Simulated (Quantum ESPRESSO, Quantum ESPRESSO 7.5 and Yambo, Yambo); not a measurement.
## Beyond one shot: Mg2Ge (Fm-3m)

Aim: iterate the self-energy on Mg2Ge (Fm-3m) and follow the gap from cycle to cycle.

Method: PBE and many-body steps on it, plane waves, in Quantum ESPRESSO 7.5 and Yambo 5.3.0.

The database entry behind the starting cell differs from later determinations by our own check (0.1 to 0.3 % short, probably kX units), so it need not match the best structure at ambient conditions.

## 1. The structure

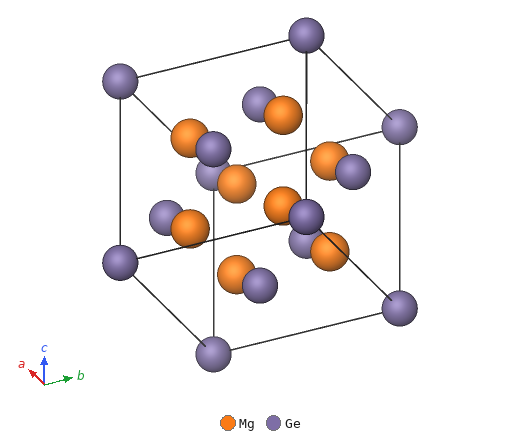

The cell as given, from a free direction (magnesium orange, germanium purple). This picture shows the conventional cell, with its axes. Some periodic images of atoms are drawn too.

The cell and positions come from the Crystallography Open Database and are kept as given unless a step says otherwise.

## 2. Empty states on the mesh, 4×4×4 mesh, 116 bands

This step: Quantum ESPRESSO 7.5; DFT, PBE, plane waves, norm-conserving pseudopotentials.

The sums over transitions need many empty states on a uniform mesh; this step solves for them.

pw.in

```
&control
  calculation = 'nscf'
  prefix = 'x'
  outdir = 'o'
  pseudo_dir = 'pseudo'
/
&system
  ibrav = 0
  nat = 3
  ntyp = 2
  ecutwfc = 116.0
  nbnd = 116
  force_symmorphic = .true.
/
&electrons
  conv_thr = 1e-9
  electron_maxstep = 80
  diago_full_acc = .true.
  diago_thr_init = 5e-6
/
ATOMIC_SPECIES
  Mg 24.305 Mg.upf
  Ge 72.63 Ge.upf
CELL_PARAMETERS angstrom
  0.0000000000 3.1890000000 3.1890000000
  3.1890000000 0.0000000000 3.1890000000
  3.1890000000 3.1890000000 -0.0000000000
ATOMIC_POSITIONS crystal
  Mg 0.2500000000 0.2500000000 0.2500000000
  Mg 0.7500000000 0.7500000000 0.7500000000
  Ge 0.0000000000 0.0000000000 0.0000000000
K_POINTS automatic
  4 4 4 0 0 0
```

The run is started by

```
$ OMP_NUM_THREADS=1 mpirun -n 4 pw.x -nk 4 -in pw.in > pw.out
```

The log of the run:

```text
Program PWSCF v.7.5 starts

     This program is part of the open-source Quantum ESPRESSO suite
     for quantum simulation of materials; please cite
         "P. Giannozzi et al., J. Phys.:Condens. Matter 21 395502 (2009);
         "P. Giannozzi et al., J. Phys.:Condens. Matter 29 465901 (2017);
         "P. Giannozzi et al., J. Chem. Phys. 152 154105 (2020);
     in publications or presentations arising from this work. More details at

     Atomic positions and unit cell read from directory:
     o/x.save/

     Message from routine setup:
[...]
51.2502  51.5717  51.5717  51.8001  51.9257  51.9257  52.5018  52.5018
     [... 3 further rows ...]
    68.0018  69.5906  70.2637  70.2637  70.3200  70.3200  72.7050  72.9475
    72.9762  72.9762  73.6606  73.6606

          k = 0.3536 0.0000 0.0000 (  9229 PWs)   bands (ev):

     [... further k-points ...]

     highest occupied, lowest unoccupied level (ev):     7.5212    7.6559

     XML data file, pseudopotentials, collected wavefunctions

=------------------------------------------------------------------------------=
   JOB DONE.
=------------------------------------------------------------------------------=
```

Run time: 13 s. Hardware: 4 MPI ranks of Arm Neoverse V2, shared host; peak memory 0.62 GiB; 53 s of CPU time.

This step gave:

```
gap                                                           : 0.1347 eV
k of the valence top                                          : 0, 0, 0
k of the conduction bottom                                    : 0, -0.5, -0.5
least direct gap                                              : 1.045 eV
k points computed                                             : 8
lowest point of the top converged band, above the valence top : 63.8229 eV
```

On this mesh the gap is 0.135 eV.

The density comes from a self-consistent run that is not shown.

## 3. Conversion and set-up

This step: Yambo 5.3.0; conversion and set-up on PBE, plane waves, norm-conserving pseudopotentials.

The states are converted to the many-body program's format and the q mesh is built.

The run is started by

```
$ (cd o/x.save; p2y > p2y.log; mv SAVE ../..); yambo > setup.log
```

The log of the run:

```text
 Yambo, version 5.3.0

 [02] CORE Variables Setup
 =========================

  [02.01] Unit cells
  ==================

  Cell kind             :  FCC
  Atoms in the cell     :  Mg  Ge
  number of Mg atoms    :  2
  number of Ge atoms    :  1

  List of atomic masses
  Mass of Mg    :  24.30500
  Mass of Ge    :  72.63000

  List of atomic coordinates    : [cc]
  Mg1       :  3.013168  3.013168  3.013168  order 1
  Mg2       :  9.039505  9.039505  9.039505  order 2
  Ge1       :  0.000000  0.000000  0.000000  order 3

[...]
==========================================

 IBZ Q-points                                      :   8
 BZ  Q-points                                      :   64

 K/Q-points units:
 rlu = crystal or reduced units; cc = cartesian coordinates; iku = interal k-units

 Q [1]          [rlu]:  0.000000  0.000000  0.000000
 Q [2]          [rlu]: -0.35706E-16 -0.79505E-17  0.25000
 Q [3]          [rlu]:  0.15901E-16  0.15901E-16 -0.50000
[...]
Q [7]          [rlu]:  0.20865E-16 -0.50000     -0.50000
 Q [8]          [rlu]:  0.250000 -0.500000 -0.250000

  [03.01] X indexes
  =================

   [03.01.01] Sigma indexes
   ========================

 [06] Game Over & Game summary
```

## 4. G0W0

Now the one-shot GW correction: screening in the RPA, then the self-energy of the levels asked for.

This step: G0W0 on PBE, plane waves, norm-conserving pseudopotentials.

gw1.in

```
HF_and_locXC
gw0
dyson
ppa
em1d
rim_cut
RandQpts= 1000000
RandGvec= 1 RL
EXXRLvcs= 116 Ry
VXCRLvcs= 464 Ry
Chimod= "HARTREE"
% BndsRnXp
 1 | 116 |
%
NGsBlkXp= 11 Ry
% LongDrXp
 1 | 1 | 1 |
%
% GbndRnge
 1 | 116 |
%
DysSolver= "n"
ExtendOut
PPAPntXp= 27.21138 eV
% QPkrange
 1 | 1 | 20 | 23 |
 7 | 7 | 20 | 23 |
%
```

The run is started by

```
$ OMP_NUM_THREADS=1 mpirun -n 4 yambo -F gw1.in -J gw1 -C gw1 > gw1.log
```

The log of the run:

```text
 Yambo, version 5.3.0

 [02] CORE Variables Setup
 =========================

  [... cell, symmetries and grids as in the set-up ...]

  [02.05] Energies & Occupations
  ==============================

  [X] === General ===
  [X] Electronic Temperature                        :  0.000000  0.000000 [eV K]
  [X] Bosonic    Temperature                        :  0.000000  0.000000 [eV K]
  [X] Finite Temperature mode                       : no
  [X] El. density                                   :  0.64752E+24 [cm-3]
  [X] Fermi Level                                   :  7.521219 [eV]

  [X] === Gaps and Widths ===
  [X] Conduction Band Min                           :  0.134711 [eV]
  [X] Valence Band Max                              :  0.000000 [eV]
  [X] Filled Bands                                  :  21
  [X] Empty Bands                                   :   22  116
  [X] Direct Gap                                    :  1.045468 [eV]
  [X] Direct Gap localized at k                     :  1
  [X] Indirect Gap                                  :  0.134711 [eV]
  [X] Indirect Gap between kpts                     :   1   7
  [X] Last valence band width                       :  2.717375 [eV]
  [X] 1st conduction band width                     :  2.645847 [eV]

 [03] Transferred momenta grid and indexing
 ==========================================

 IBZ Q-points                                      :   8
 BZ  Q-points                                      :   64

 K/Q-points units:
 rlu = crystal or reduced units; cc = cartesian coordinates; iku = interal k-units

 Q [1]          [rlu]:  0.000000  0.000000  0.000000
 Q [2]          [rlu]: -0.35706E-16 -0.79505E-17  0.25000
 Q [3]          [rlu]:  0.15901E-16  0.15901E-16 -0.50000
 Q [4]          [rlu]: -0.10433E-16  0.25000      0.25000
 Q [5]          [rlu]: -0.12489E-16  0.25000      0.50000
 Q [6]          [rlu]:  0.13632E-16  0.25000     -0.25000
 Q [7]          [rlu]:  0.20865E-16 -0.50000     -0.50000
 Q [8]          [rlu]:  0.250000 -0.500000 -0.250000

 [04] Coloumb potential Random Integration (RIM)
 ===============================================

  [04.01] RIM initialization
  ==========================

  * Diagonal components only detected *

  8 x (sBL volume)        :  0.070837 [a.u.]
  sBZ random points       :  1000000
  Points outside the sBZ  :   7968281
  RL volume               :  0.566695 [a.u.]
  Integrated volume       :  0.568951 [a.u.]

  [04.02] RIM integrals
  =====================

  Gamma point sphere radius             :  0.075053 [a.u.]
  Points outside the sphere             :   800476
  [Int_sBZ(q=0) 1/q^2]*(Vol_sBZ)^(-1/3) =:  7.776341
                                 should be <:  7.795600

  Summary of Coulomb integrals for non-metallic bands |Q|[au] RIM/Bare

  Q [1] 0.100000E-4 0.997530 * Q [2] 0.225734 1.069186
  Q [4] 0.260655 1.068537 * Q [6] 0.368622 1.029949
  Q [5] 0.432248 1.023412 * Q [3] 0.451468 1.020404
  Q [7] 0.521311 1.016961 * Q [8] 0.582843 1.014075

 [05] Dipoles
 ============

  [05.01] Setup: observables and procedures
  =========================================

 [06] Dynamic Dielectric Matrix (PPA)
 ====================================

 [WR./gw1//ndb.pp]---------------------------------------------------------------
  Brillouin Zone Q/K grids (IBZ/BZ)                :    8   64    8   64
  RL vectors                                       :  10849 [WF]
  Coulomb cutoff potential                         : none
  Electronic Temperature                           :  0.000000 [K]
  Bosonic    Temperature                           :  0.000000 [K]
  PPA    diel. fun.  energies                      : Perdew, Burke & Ernzerhof(X)+Perdew, Burke & Ernzerhof(C)
  wavefunctions                                    : Perdew, Burke & Ernzerhof(X)+Perdew, Burke & Ernzerhof(C)
  Global Gauge                                     : length
  X matrix size                                    :  307
  X band range                                     :    1  116
  X e/h energy range                               : -1.000000 -1.000000 [eV]
  X Time ordering                                  : R
  X Hxc Kernel                                     : HARTREE
  X Drude frequency                                :  0.000000  0.000000
  X poles                                          :  100.0000 [o/o]
  RL vectors in the sum                            :  10849
  [r,Vnl] included                                 : yes
  Field direction                                  :  0.577350E-5  0.577350E-5  0.577350E-5
  BZ energy Double Grid                            : no
  BZ energy DbGd points                            : 0
  BZ Q point size factor                           : -1.000000
  X Optical Averaged directions                    : none

 [07] Local Exchange-Correlation + Non-Local Fock
 ================================================

 [VXC] Plane waves :   74129
 [EXS] Plane waves :   9305

 QP @ state[ 1 ] K range:  1  1
 QP @ state[ 1 ] b range:  20  23
 QP @ state[ 2 ] K range:   7   7
 QP @ state[ 2 ] b range:  20  23

 [xc] Functional : Perdew, Burke & Ernzerhof(X)+Perdew, Burke & Ernzerhof(C)
 [xc] LIBXC used to calculate xc functional
  PP Number of Atomic Species                      :  2
  NLCC RL compoments                               :   74129
  PP Number of Atomic Species                      :  2
  NLCC RL compoments                               :   74129

 [xc] E_xc :  -39.00945 [Ha]
      E_xc :  -78.01889 [Ry]

  Local XC kind (lXC) : Perdew, Burke & Ernzerhof(X)+Perdew, Burke & Ernzerhof(C)
  Non-Local XC kind (nlXC) : Hartree-Fock

  Corrections @ K [1] :  [eV]
 <20|nlXC|20> = -12.52077  0.99060E-17 <20|lXC|20> = -11.37913  0.11695E-16
 <21|nlXC|21> = -12.52084  0.13777E-16 <21|lXC|21> = -11.37913  0.22887E-18
 <22|nlXC|22> = -7.403097  0.64734E-17 <22|lXC|22> = -11.24700 -0.24052E-18
 <23|nlXC|23> = -5.742953 -0.55999E-17 <23|lXC|23> = -9.833189 -0.47194E-16

  Corrections @ K [7] :  [eV]
 <20|nlXC|20> = -12.55217  0.47556E-17 <20|lXC|20> = -10.54796 -0.10973E-20
 <21|nlXC|21> = -12.55219  0.78982E-17 <21|lXC|21> = -10.54796  0.70809E-16
 <22|nlXC|22> = -4.872868 -0.53656E-17 <22|lXC|22> = -8.133528 -0.47184E-16
 <23|nlXC|23> = -6.268955 -0.59516E-17 <23|lXC|23> = -9.742902 -0.11805E-16

 [08] Dyson equation: Newton solver
 ==================================

  [08.01] G0W0 (W PPA)
  ====================

  [  GW  ] Bands range     :    1  116
  [GW/PPA] G damping       :  0.100000 [eV]

  QP @ state[ 1 ] K range:  1  1
  QP @ state[ 1 ] b range:  20  23
  QP @ state[ 2 ] K range:   7   7
  QP @ state[ 2 ] b range:  20  23

   Sc/G bands                                       :    1  116
   Sc/G damping                                     :  0.100000 ev
   Sc bands terminator                              : no
   Sx RL components                                 :   9305

   QP @ state[ 1 ] K range                          :  1  1
   QP @ state[ 1 ] b range                          :  20  23
   QP @ state[ 2 ] K range                          :   7   7
   QP @ state[ 2 ] b range                          :  20  23
   GF energies kind                                 : Perdew, Burke & Ernzerhof(X)+Perdew, Burke & Ernzerhof(C)
   GF WF`s kind                                     : Perdew, Burke & Ernzerhof(X)+Perdew, Burke & Ernzerhof(C)
   Xs energies kind                                 : Perdew, Burke & Ernzerhof(X)+Perdew, Burke & Ernzerhof(C)
   Xs WF`s kind                                     : Perdew, Burke & Ernzerhof(X)+Perdew, Burke & Ernzerhof(C)

 [11] Game Over & Game summary
```

This step gave:

```
G0W0 gap on the points computed              : 0.4303 eV
starting gap on the mesh                     : 0.1347 eV
k of the valence top                         : 0, 0, 0
k of the conduction bottom                   : 0, -0.5, -0.5
least direct G0W0 gap on the computed points : 1.615 eV
Z at the valence top                         : 0.7763
Z at the conduction bottom                   : 0.7885
```

The gap on the mesh goes from 0.13 eV to 0.43 eV, a correction of +0.30 eV.

## 5. evGW0, cycle 1

This step: evGW0 on PBE, plane waves, norm-conserving pseudopotentials.

gw3.in, as its differences from gw1.in of step 4:

```diff
@@ -25,4 +25,4 @@
 % QPkrange
- 1 | 1 | 20 | 23 |
- 7 | 7 | 20 | 23 |
+ 1 | 8 | 18 | 26 |
 %
+GfnQPdb= "E < ./gw2/ndb.QP"
```

The run is started by

```
$ OMP_NUM_THREADS=1 mpirun -n 4 yambo -F gw3.in -J gw3,gw1_W -C gw3 > gw3.log
```

The log of the run:

```text
 Yambo, version 5.3.0

 [02] CORE Variables Setup
 =========================

  [... cell, symmetries and grids as in the set-up ...]

  [02.05] Energies & Occupations
  ==============================

  [X] === General ===
  [X] Electronic Temperature                        :  0.000000  0.000000 [eV K]
  [X] Bosonic    Temperature                        :  0.000000  0.000000 [eV K]
  [X] Finite Temperature mode                       : no
  [X] El. density                                   :  0.64752E+24 [cm-3]
  [X] Fermi Level                                   :  7.521219 [eV]

  [X] === Gaps and Widths ===
  [X] Conduction Band Min                           :  0.134711 [eV]
  [X] Valence Band Max                              :  0.000000 [eV]
  [X] Filled Bands                                  :  21
  [X] Empty Bands                                   :   22  116
  [X] Direct Gap                                    :  1.045468 [eV]
  [X] Direct Gap localized at k                     :  1
  [X] Indirect Gap                                  :  0.134711 [eV]
  [X] Indirect Gap between kpts                     :   1   7
  [X] Last valence band width                       :  2.717375 [eV]
  [X] 1st conduction band width                     :  2.645847 [eV]

 [03] Transferred momenta grid and indexing
 ==========================================

 IBZ Q-points                                      :   8
 BZ  Q-points                                      :   64

 K/Q-points units:
 rlu = crystal or reduced units; cc = cartesian coordinates; iku = interal k-units

 Q [1]          [rlu]:  0.000000  0.000000  0.000000
 Q [2]          [rlu]: -0.35706E-16 -0.79505E-17  0.25000
 Q [3]          [rlu]:  0.15901E-16  0.15901E-16 -0.50000
[...]
[G+QP] Indirect Gap                               :  0.430354 [eV]
  [G+QP] Indirect Gap between kpts                  :   1   7
  [G+QP] Last valence band width                    :  2.820388 [eV]
  [G+QP] 1st conduction band width                  :  2.687388 [eV]

  [coarse-grid] Minimum Bare Gap        [ev]:  0.134711
  [coarse-grid] Minimum Gap Correction  [ev]:  0.295644

  Eqp @ K [1]
  -157.4927 -106.3850 -106.3850 -106.3850  -73.7363  -73.7335  -41.6221  -41.6221
  -41.62214 -41.60884 -41.60884 -41.60884 -22.99110 -22.99110 -22.99110 -22.97363
   -22.9736     -9.52880    -0.287355E-4   0.00000    -0.665874E-4   1.61524      3.33359      3.33376
[...]
Eqp @ K [2]
[...]
Eqp @ K [3]
[...]
Eqp @ K [4]
[...]
Eqp @ K [5]
[...]
[... 2 further k-points ...]
  Eqp @ K [8]
[...]
12.96984  15.65368  15.65368  15.97507  16.92048  17.44490  17.63972  19.27304
   19.27304  19.54407  20.28352  20.28352  20.56914  25.77649  26.48217  26.48217

 [07] Dipoles
 ============

  [07.01] Setup: observables and procedures
  =========================================

 [08] Dynamic Dielectric Matrix (PPA)
 ====================================

   Sc/G bands                                       :    1  116
   Sc/G damping                                     :  0.100000 ev
   Sc bands terminator                              : no
   Sx RL components                                 :   9305

   QP @ state[ 1 ] K range                          :   1   8
   QP @ state[ 1 ] b range                          :  18  26
   GF energies kind                                 : Perdew, Burke & Ernzerhof(X)+Perdew, Burke & Ernzerhof(C)+ E < ./gw2/ndb.QP + @E Fit
   GF WF`s kind                                     : Perdew, Burke & Ernzerhof(X)+Perdew, Burke & Ernzerhof(C)
   Xs energies kind                                 : Perdew, Burke & Ernzerhof(X)+Perdew, Burke & Ernzerhof(C)
   Xs WF`s kind                                     : Perdew, Burke & Ernzerhof(X)+Perdew, Burke & Ernzerhof(C)

 [13] Game Over & Game summary
```

Numbers from this step:

```yaml
quasiparticle_gap_on_the_mesh: 0.4615 eV
gap_of_the_density_functional_on_the_mesh: 0.1347 eV
k_of_the_valence_top: 0, 0, 0
k_of_the_conduction_bottom: 0, -0.5, -0.5
least_direct_quasiparticle_gap_on_the_computed_points: 1.674 eV
z_at_the_valence_top: 0.7786
z_at_the_conduction_bottom: 0.7940
```

Against G0W0 in Yambo (4×4×4 mesh, 116 bands, screening to 149.7 eV, Godby-Needs plasmon pole), the gap moves by +0.031 eV.

The program's own table gives 0.522 eV, which is too large where the input levels are shifted: this version takes Σc at the unshifted level E₀, yet steps from the shifted one. The value above is the Newton step from E₀, E₀ + Z(Σc + Σx − Vxc), rebuilt from the printed columns.

## 6. evGW0, cycle 2

The corrected levels of the last cycle go back in.

gw4.in, as its differences from gw3.in of step 5:

```diff
@@ -27,2 +27,2 @@
 %
-GfnQPdb= "E < ./gw2/ndb.QP"
+GfnQPdb= "E < ./gw3_fix/ndb.QP"
```

The run is started by

```
$ OMP_NUM_THREADS=1 mpirun -n 4 yambo -F gw4.in -J gw4,gw1_W -C gw4 > gw4.log
```

The log of the run:

```text
 Yambo, version 5.3.0

 [02] CORE Variables Setup
 =========================

  [... cell, symmetries and grids as in the set-up ...]

  [02.05] Energies & Occupations
  ==============================

  [X] === General ===
  [X] Electronic Temperature                        :  0.000000  0.000000 [eV K]
  [X] Bosonic    Temperature                        :  0.000000  0.000000 [eV K]
  [X] Finite Temperature mode                       : no
  [X] El. density                                   :  0.64752E+24 [cm-3]
[...]
Sx RL components                                 :   9305

   QP @ state[ 1 ] K range                          :   1   8
   QP @ state[ 1 ] b range                          :  18  26
   GF energies kind                                 : Perdew, Burke & Ernzerhof(X)+Perdew, Burke & Ernzerhof(C)+ E < ./gw2/ndb.QP + @E Fit+ E < ./gw3_fix/
   GF WF`s kind                                     : Perdew, Burke & Ernzerhof(X)+Perdew, Burke & Ernzerhof(C)
   Xs energies kind                                 : Perdew, Burke & Ernzerhof(X)+Perdew, Burke & Ernzerhof(C)
   Xs WF`s kind                                     : Perdew, Burke & Ernzerhof(X)+Perdew, Burke & Ernzerhof(C)

 [13] Game Over & Game summary
```

This step gave:

```yaml
quasiparticle_gap_on_the_mesh: 0.4642 eV
gap_of_the_density_functional_on_the_mesh: 0.1347 eV
k_of_the_valence_top: 0, 0, 0
k_of_the_conduction_bottom: 0, -0.5, -0.5
least_direct_quasiparticle_gap_on_the_computed_points: 1.680 eV
```

Against the cycle before, the gap moves by +0.003 eV.

The program's own table gives 0.531 eV, which is too large where the input levels are shifted: this version takes Σc at the unshifted level E₀, yet steps from the shifted one. The value above is the Newton step from E₀, E₀ + Z(Σc + Σx − Vxc), rebuilt from the printed columns.

(Part 1 of 2 ends here.)

[Paths, hosts, dates, memory and timing lines, banners, echoed tables and standing remarks are left out of the program output.]

[Logs are printed without paths, hosts, clocks, repeated set-up lines and the standing remarks that a program may print on its own settings, such as how far it seeks lower states.]

[Runs of the session that timed out or met a known fault of the program may be left out.]

[Hosts, paths, dates, database ids (printed as entryN), source tags and the programs' standing remarks are cut or masked in the printed files.]
